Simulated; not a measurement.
# Electron bands of GeSb₂Te₄

GeSb₂Te₄ (space group R3̄m, No. 166); a = 4.319 Å and c = 39.684 Å. The plot shows bands computed with r²SCAN (a plane-wave cutoff of 500 eV and 10 × 10 × 10 k-points). Dots are the computed points. Zero is the Fermi level.

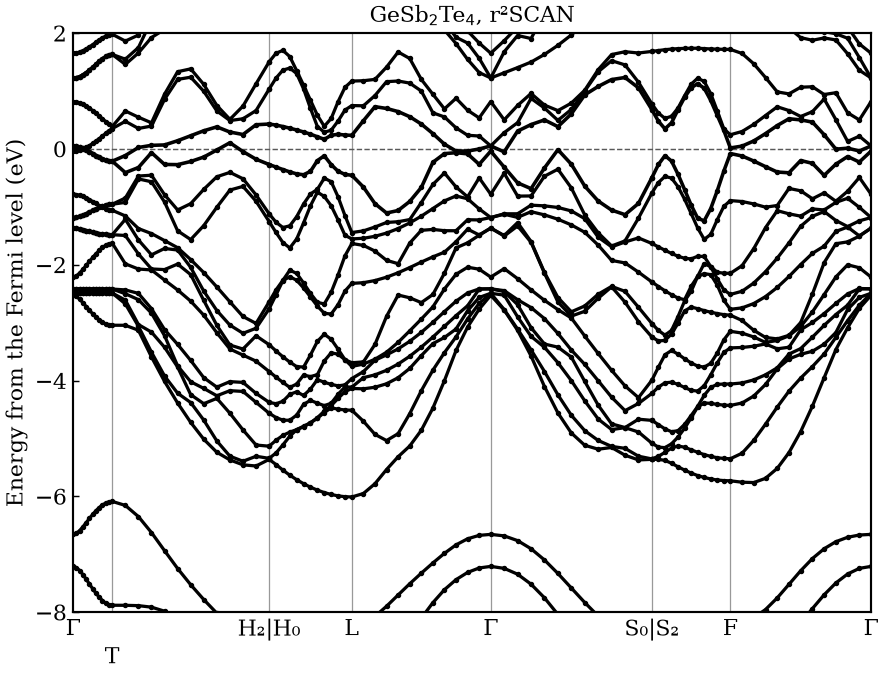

Two bands cross the Fermi level on these lines, so there is no gap. The lowest of them runs from −1.24 eV between F and S₂ (about 33 % of the way from F) to 0.11 eV between H₂ and T (about 25 % of the way from H₂). Another, higher up, runs from −0.21 eV at T to 1.24 eV between S₀ and Γ (about 17 % of the way from S₀). No spin–orbit coupling is included, which for Te and Sb changes the bands noticeably.

Measured cost: 4.4 min on 4 threads of Arm Neoverse V1, shared host (SCF, bands and DOS, r2SCAN, GeSb2Te4, 7 atoms, k-mesh 10×10×10, cutoff 500 eV, dense mesh 16×16×16).
